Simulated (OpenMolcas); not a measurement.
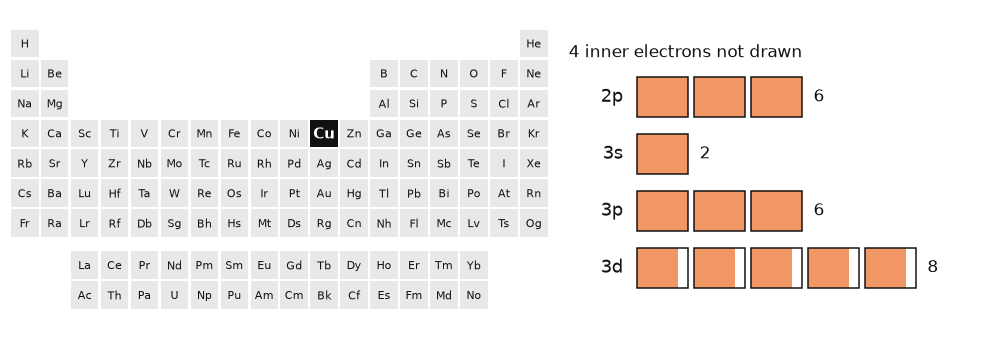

**Figure 1.** Left, the place of copper in the periodic table; right, the outer shells of the leading configuration of the lowest level: a box for each of the 2l + 1 orbitals, shaded by the share of the shell that is filled, with the electron count at the right.

Run report: Cu³⁺, multiconfigurational calculation

System: Cu³⁺, among 6 point charges of −2.2 e at 1.7 Å, trigonal prism (D3h), axial distortion 1.26, whose field is part of the energies.
Method: state-averaged CASSCF, active space 8 electrons in the shell 3d, basis ANO-RCC-VTZP, DKH2 scalar Hamiltonian, spin-orbit coupling by RASSI with atomic mean-field integrals (OpenMolcas).

Input file:
```
&GATEWAY
Coord
1

Cu 0.0 0.0 0.0
Basis=ANO-RCC-VTZP
Group=NoSym
NoMove
AngMom=0.0 0.0 0.0
AMFI
XField
6 Angstrom 0
1.499140 0.000000 0.801610 -2.200000
-0.749570 1.298294 0.801610 -2.200000
-0.749570 -1.298294 0.801610 -2.200000
1.499140 0.000000 -0.801610 -2.200000
-0.749570 1.298294 -0.801610 -2.200000
-0.749570 -1.298294 -0.801610 -2.200000
&SEWARD
&RASSCF
FileOrb=start.orb
Symmetry=1
Spin=3
nActEl=8 0 0
Inactive=9
Ras2=5
CIRoot=10 10 1
SDav=10
CIMx=300
Iter=120 100
PrWF=0.3
OrbListing=Nothing
MaxOrb=0
SupSym
1
15 10 11 12 13 14 27 28 29 30 31 32 33 34 35 36
>>> COPY $Project.JobIph JOB001
&RASSCF
FileOrb=start.orb
Symmetry=1
Spin=1
nActEl=8 0 0
Inactive=9
Ras2=5
CIRoot=15 15 1
SDav=15
CIMx=300
Iter=120 100
PrWF=0.3
OrbListing=Nothing
MaxOrb=0
SupSym
1
15 10 11 12 13 14 27 28 29 30 31 32 33 34 35 36
>>> COPY $Project.JobIph JOB002
&RASSI
NrOfJobIphs=2 10 15
1 2 3 4 5 6 7 8 9 10
1 2 3 4 5 6 7 8 9 10 11 12 13 14 15
IphNames
JOB001
JOB002
EJob
SpinOrbit
DIPRint=1.0
SOCoupling=1000.0
Subsets=2
Property=9
'ANGMOM' 1 'ANGMOM' 2 'ANGMOM' 3 'MLTPL  1' 1 'MLTPL  1' 2 'MLTPL  1' 3
'AMFI' 1 'AMFI' 2 'AMFI' 3
SOProperty=3
'ANGMOM' 1 'ANGMOM' 2 'ANGMOM' 3
```

The file start.orb holds starting orbitals from an earlier step. A driver script formed the levels outside the program, from RASSI's spin-orbit matrix and the active-space energies, averaged over the components of each term or state.

Hardware: 1 thread of Intel Xeon (Granite Rapids), 12 GiB of memory available, shared host.

Run as:
```bash
OMP_NUM_THREADS=1 MOLCAS_MEM=1689 MOLCAS_PROJECT=a pymolcas a.inp > a.log  # once for each step of the input, in one work folder
```

Output (extracts):
```
--- SEWARD ---
Basis set label: CU.ANO-RCC...6S5P3D2F1G.

      Electronic valence basis set:
      ------------------
      Associated Effective Charge  29.000000 au
      Associated Actual Charge     29.000000 au
      Nuclear Model: Point charge

      Shell  nPrim  nBasis  Cartesian Spherical Contaminant
         s      21       6        X
         p      15       5        X
         d      10       3                 X
         f       6       2                 X
         g       4       1                 X
                  Relativistic Douglas-Kroll-Hess integrals:
                    - DKH order of Hamiltonian: 2
                    - DKH order of Properties : 0
                  Atomic mean-field integrals
--- RASSCF ---
Wave function specifications:
      -----------------------------

      Number of closed shell electrons          18
      Number of electrons in active shells       8
      Max number of holes in RAS1 space          0
      Max nr of electrons in RAS3 space          0
      Number of inactive orbitals                9
      Number of active orbitals                  5
      Number of secondary orbitals              45
      Spin quantum number                      1.0
      State symmetry                             1
Orbital specifications:
      -----------------------

      Symmetry species                           1
                                                 a
      Frozen orbitals                            0
      Inactive orbitals                          9
      Active orbitals                            5
      RAS1 orbitals                              0
      RAS2 orbitals                              5
      RAS3 orbitals                              0
      Secondary orbitals                        45
      Deleted orbitals                           0
      Number of basis functions                 59
      Number of CSFs                            10
      Number of root(s) required                10
      Iter CI   SX   CI       RASSCF       Energy    max ROT     max BLB   max BLB  Level Ln srch  Step   QN
          iter iter root      energy       change     param      element    value   shift minimum  type update
 Nr of preliminary CI iterations:   1
      Total energies have been shifted. Add                -1000.00 au
        1   1   10    0  -662.82471681    0.00E+00   1.58E-01*  14  31 1  7.53E-01*  0.00   0.00    SX    NO
        2   1   12    0  -663.16473036   -3.40E-01*  6.79E-02    9  23 1  4.68E-01*  0.00   0.00    SX    NO
        3   1   11    0  -663.22674535   -6.20E-02* -6.12E-02    7  21 1 -2.79E-01*  0.00   0.00    SX    NO
        4   1   12    0  -663.25334338   -2.66E-02*  4.72E-02    9  23 1  2.19E-01*  0.00   0.00    SX    NO
        5   1   11    0  -663.26558929   -1.22E-02* -1.90E-02    9  23 1 -1.68E-01*  0.00   0.56    LS   YES
        6   1   10    0  -663.28557014   -2.00E-02* -2.87E-03   13  30 1  1.30E-02*  0.00   1.09    QN   YES
        7   1    8    0  -663.28573215   -1.62E-04* -5.88E-05    9  23 1  7.66E-04*  0.00   0.98    QN   YES
        8   1    5    0  -663.28573237   -2.23E-07*  6.56E-06    6  17 1 -7.98E-05   0.00   1.07    QN   YES
        9   1    4    0  -663.28573237   -2.70E-09  -9.05E-07   13  30 1  4.19E-06   0.00   1.07    QN   YES
      Convergence after  9 iterations
       10   1    4    0  -663.28573237   -2.41E-11  -9.05E-07   13  30 1  2.18E-07   0.00   1.07    QN   YES
      Natural orbitals and occupation numbers for root  1
      sym 1:   1.500000   1.500000   2.000000   1.500000   1.500000
      Natural orbitals and occupation numbers for root  2
      sym 1:   1.500001   1.500001   2.000000   1.499999   1.499999
      Natural orbitals and occupation numbers for root  3
      sym 1:   1.591243   1.408757   2.000000   1.408757   1.591243
::    RASSCF root number  1 Total energy:  -1663.32903571
::    RASSCF root number  2 Total energy:  -1663.32903571
::    RASSCF root number  3 Total energy:  -1663.31929241
::    RASSCF root number  4 Total energy:  -1663.31546012
::    RASSCF root number  5 Total energy:  -1663.31546011
::    RASSCF root number  6 Total energy:  -1663.30913738
::    RASSCF root number  7 Total energy:  -1663.30913736
::    RASSCF root number  8 Total energy:  -1663.23569887
::    RASSCF root number  9 Total energy:  -1663.19753303
::    RASSCF root number 10 Total energy:  -1663.19753303
--- RASSCF ---
Wave function specifications:
      -----------------------------

      Number of closed shell electrons          18
      Number of electrons in active shells       8
      Max number of holes in RAS1 space          0
      Max nr of electrons in RAS3 space          0
      Number of inactive orbitals                9
      Number of active orbitals                  5
      Number of secondary orbitals              45
      Spin quantum number                      0.0
      State symmetry                             1
Orbital specifications:
      -----------------------

      Symmetry species                           1
                                                 a
      Frozen orbitals                            0
      Inactive orbitals                          9
      Active orbitals                            5
      RAS1 orbitals                              0
      RAS2 orbitals                              5
      RAS3 orbitals                              0
      Secondary orbitals                        45
      Deleted orbitals                           0
      Number of basis functions                 59
      Number of CSFs                            15
      Number of root(s) required                15
      Iter CI   SX   CI       RASSCF       Energy    max ROT     max BLB   max BLB  Level Ln srch  Step   QN
          iter iter root      energy       change     param      element    value   shift minimum  type update
 Nr of preliminary CI iterations:   1
      Total energies have been shifted. Add                -1000.00 au
        1   1    8    0  -663.18687411    0.00E+00  -2.91E-03   13  30 1 -9.48E-03*  0.00   0.00    SX    NO
        2   1   10    0  -663.18697963   -1.06E-04* -1.22E-03    7  23 1 -8.99E-03*  0.00   0.00    SX    NO
        3   1    9    0  -663.18699520   -1.56E-05* -1.06E-03    7  23 1  5.92E-03*  0.00   0.00    SX    NO
        4   1    9    0  -663.18700457   -9.38E-06* -8.49E-04    7  23 1 -5.00E-03*  0.00   0.00    SX    NO
        5   1    9    0  -663.18701070   -6.13E-06* -3.78E-04    7  23 1  4.01E-03*  0.00   0.55    LS   YES
        6   1    5    0  -663.18702221   -1.15E-05*  2.25E-06    6  17 1  1.50E-05   0.00   1.00    QN   YES
        7   1    3    0  -663.18702221   -3.12E-10   3.60E-07    6  17 1  4.09E-06   0.00   1.16    QN   YES
      Convergence after  7 iterations
        8   1    3    0  -663.18702221   -9.78E-12   3.60E-07    6  17 1 -2.24E-07   0.00   1.16    QN   YES
      Natural orbitals and occupation numbers for root  1
      sym 1:   1.803776   1.297284   1.297286   1.803776   1.797878
      Natural orbitals and occupation numbers for root  2
      sym 1:   1.521291   1.478709   2.000000   1.478709   1.521291
      Natural orbitals and occupation numbers for root  3
      sym 1:   1.521291   1.478709   2.000000   1.478709   1.521291
::    RASSCF root number  1 Total energy:  -1663.24391562
::    RASSCF root number  2 Total energy:  -1663.24040152
::    RASSCF root number  3 Total energy:  -1663.24040152
::    RASSCF root number  4 Total energy:  -1663.22335486
::    RASSCF root number  5 Total energy:  -1663.22335485
::    RASSCF root number  6 Total energy:  -1663.21864498
::    RASSCF root number  7 Total energy:  -1663.21864498
::    RASSCF root number  8 Total energy:  -1663.19591895
::    RASSCF root number  9 Total energy:  -1663.19591895
::    RASSCF root number 10 Total energy:  -1663.17510054
::    RASSCF root number 11 Total energy:  -1663.17510054
::    RASSCF root number 12 Total energy:  -1663.15829685
::    RASSCF root number 13 Total energy:  -1663.15829685
::    RASSCF root number 14 Total energy:  -1663.15198487
::    RASSCF root number 15 Total energy:  -1662.98599726
--- RASSI ---
SPIN-FREE ENERGIES:
  (Shifted by EMIN (a.u.) =      -1663.3290357114)

 SF State       Relative EMIN(au)   Rel lowest level(eV)    D:o, cm**(-1)      L_eff

     1             0.0000000000        0.0000000000              0.0000         3.0
     2             0.0000000000        0.0000000000              0.0000         3.0
     3             0.0097432975        0.2651286328           2138.4066         2.9
     4             0.0135755946        0.3694107469           2979.4986         3.0
     5             0.0135756007        0.3694109139           2979.5000         3.0
     6             0.0198983320        0.5414611964           4367.1791         3.0
     7             0.0198983490        0.5414616615           4367.1828         3.0
    11             0.0851200938        2.3162357489          18681.7012         2.1
    12             0.0886341897        2.4118591693          19452.9561         2.1
    13             0.0886341922        2.4118592378          19452.9567         2.1
     8             0.0933368372        2.5398247293          20485.0679         1.2
    14             0.1056808543        2.8757225454          23194.2665         2.0
    15             0.1056808641        2.8757228130          23194.2687         2.0
    16             0.1103907328        3.0038848676          24227.9654         4.0
    17             0.1103907328        3.0038848676          24227.9654         4.0
     9             0.1315026775        3.5783701504          28861.5017         1.1
    10             0.1315026800        3.5783702175          28861.5022         1.1
    18             0.1331167645        3.6222916942          29215.7528         4.0
    19             0.1331167645        3.6222916942          29215.7528         4.0
    20             0.1539351684        4.1887893254          33784.8643         4.0
    21             0.1539351743        4.1887894848          33784.8656         4.0
    22             0.1707388655        4.6460412150          37472.8496         3.9
    23             0.1707388660        4.6460412312          37472.8497         3.9
    24             0.1770508391        4.8177987667          38858.1676         3.9
    25             0.3430384522        9.3345518199          75288.2378         0.1
     Dipole printing threshold changed to   1.00000000E+00

++ Dipole transition strengths (spin-free states):
   -----------------------------------------------
     for osc. strength at least  1.00000000E+00

  ( Max oscillator strength is only    8.0748555482498640E-033 )
--
Eigenvalues of complex Hamiltonian:
   -----------------------------------
  (Shifted by EMIN (a.u.) =      -1663.3290357114)

 SO State       Relative EMIN(au)   Rel lowest level(eV)    D:o, cm**(-1)     J-value

     1            -0.0063202588        0.0000000000              0.0000         1.6
     2            -0.0063202588        0.0000000000              0.0000         1.6
     3            -0.0007993511        0.1502315525           1211.6992         2.1
     4            -0.0007993511        0.1502315525           1211.6992         2.1
     5             0.0049203913        0.3058736731           2467.0375         2.2
     6             0.0049203979        0.3058738511           2467.0390         2.2
     7             0.0050111975        0.3083446357           2486.9672         3.9
     8             0.0059202832        0.3330821176           2686.4885         3.7
     9             0.0059202864        0.3330822042           2686.4892         3.7
    10             0.0098499847        0.4400147434           3548.9582         3.1
    11             0.0098499904        0.4400148969           3548.9595         3.1
    12             0.0153328232        0.5892103776           4752.3022         2.7
    13             0.0153328245        0.5892104146           4752.3025         2.7
    14             0.0156574535        0.5980440205           4823.5503         3.0
    15             0.0164289289        0.6190369346           4992.8696         2.3
    16             0.0164289289        0.6190369346           4992.8696         2.3
    17             0.0195815719        0.7048247201           5684.7947         2.0
    18             0.0222650070        0.7778447090           6273.7407         2.0
    19             0.0222650230        0.7778451460           6273.7442         2.0
    20             0.0253392617        0.8614994413           6948.4616         2.0
    21             0.0253392631        0.8614994810           6948.4619         2.0
    22             0.0836738067        2.4488632780          19751.4144         2.1
    23             0.0860504674        2.5135355102          20273.0311         1.8
    24             0.0860504689        2.5135355510          20273.0314         1.8
    25             0.0949759728        2.7564108847          22231.9531         1.8
    26             0.0962214580        2.7903022631          22505.3055         1.6
    27             0.0962214589        2.7903022865          22505.3057         1.6
    28             0.1046377399        3.0193209611          24352.4659         1.0
    29             0.1046377489        3.0193212052          24352.4678         1.0
    30             0.1105349394        3.1797919347          25646.7516         1.6
    31             0.1105349394        3.1797919347          25646.7516         1.6
    32             0.1308893418        3.7336634395          30114.0265         1.1
    33             0.1308893426        3.7336634612          30114.0267         1.1
    34             0.1318142805        3.7588323025          30317.0271         1.3
    35             0.1318142829        3.7588323696          30317.0276         1.3
    36             0.1332503302        3.7979092055          30632.2036         2.9
    37             0.1332503302        3.7979092055          30632.2036         2.9
    38             0.1335560199        3.8062274461          30699.2947         1.1
    39             0.1335748181        3.8067389718          30703.4204         1.0
    40             0.1540710160        4.3644689296          35201.8159         3.5
    41             0.1540710218        4.3644690872          35201.8172         3.5
Weights of the five most important spin-orbit-free states for each spin-orbit state.

 SO State  Total energy (au)           Spin-free states, spin, and weights
 -------------------------------------------------------------------------------------------------------
    1        -0.006320       1 1.0  0.4994    2 1.0  0.4994   17 0.0  0.0006   16 0.0  0.0006    4 1.0  0.0000
    2        -0.006320       2 1.0  0.4994    1 1.0  0.4994   16 0.0  0.0006   17 0.0  0.0006    4 1.0  0.0000
    3        -0.000799       2 1.0  0.6455    1 1.0  0.3096    6 1.0  0.0222    7 1.0  0.0222   19 0.0  0.0003
    4        -0.000799       1 1.0  0.6455    2 1.0  0.3096    6 1.0  0.0222    7 1.0  0.0222   18 0.0  0.0003
    5         0.004920       1 1.0  0.4438    2 1.0  0.4438    6 1.0  0.0736    4 1.0  0.0184    5 1.0  0.0184
    6         0.004920       2 1.0  0.4438    1 1.0  0.4438    7 1.0  0.0736    5 1.0  0.0184    4 1.0  0.0184
    7         0.005011       3 1.0  0.7067    4 1.0  0.1458    5 1.0  0.1457   11 0.0  0.0013   24 0.0  0.0004
    8         0.005920       3 1.0  0.6116    4 1.0  0.3658    7 1.0  0.0108    6 1.0  0.0108   23 0.0  0.0005
    9         0.005920       3 1.0  0.6116    5 1.0  0.3658    7 1.0  0.0108    6 1.0  0.0108   22 0.0  0.0005
   10         0.009850       5 1.0  0.4101    4 1.0  0.4101    7 1.0  0.1024    2 1.0  0.0381    1 1.0  0.0381
   11         0.009850       4 1.0  0.4101    5 1.0  0.4101    6 1.0  0.1024    1 1.0  0.0381    2 1.0  0.0381
   12         0.015333       4 1.0  0.5011    3 1.0  0.3769    6 1.0  0.0602    7 1.0  0.0602   13 0.0  0.0014
```

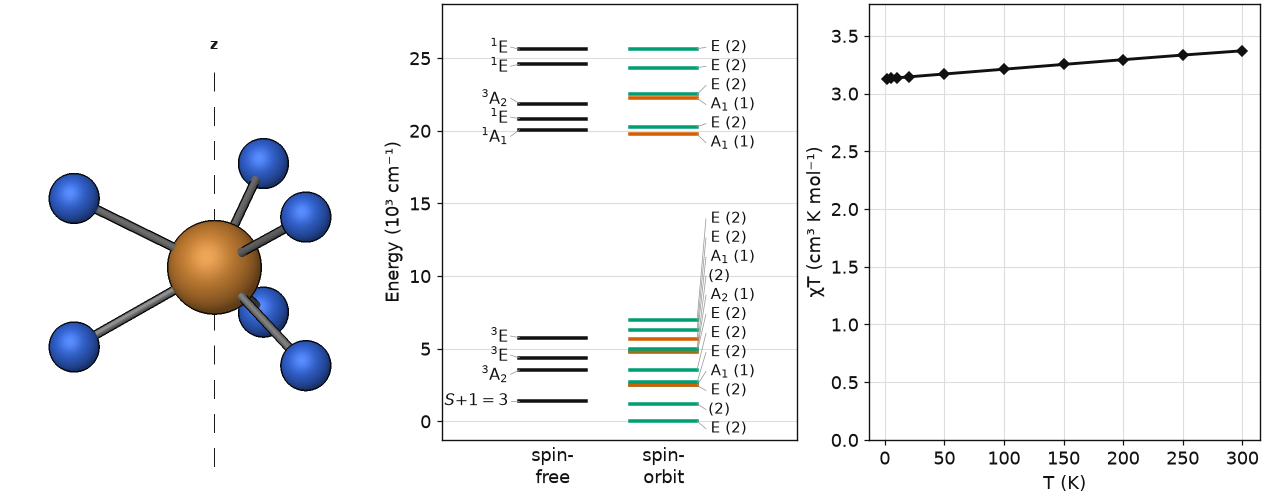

**Figure 2.** Cu³⁺ (3d⁸) among 6 point charges of −2.2 e at 1.7 Å, arranged as: trigonal prism (D3h), axial distortion 1.26, with its levels and susceptibility. Labels give the representation in O, Td, D4 or D3 as the site allows (double group for half-integer spin) where it could be assigned and, in brackets, the degeneracy; spin-free states, where drawn, share the zero of the spin-orbit levels. Powder susceptibility by Van Vleck's formula. The ground level is E, doubly degenerate, 100 % from states of spin multiplicity 3. Its principal g values are 0.00, 0.00 and 10.00, easy-axis. The next level lies at 1,210 cm⁻¹. χT is 3.13 cm³ K mol⁻¹ at 2 K and 3.37 at 300 K, an effective moment of 5.19 μB.

Key numbers:

- outcome: converged
- energy of the lowest spin-free term: −1663.32904 hartree
- energy of the lowest spin-orbit level: −1663.33536 hartree
- largest spread among components of a term: 0.0 cm⁻¹
- wall time: 4.2 s

Remarks:

Without dynamic correlation the splittings between terms come out too large, often by 20 to 50 %. Caveats: point charges lack covalency, field too small at true ligand charges.
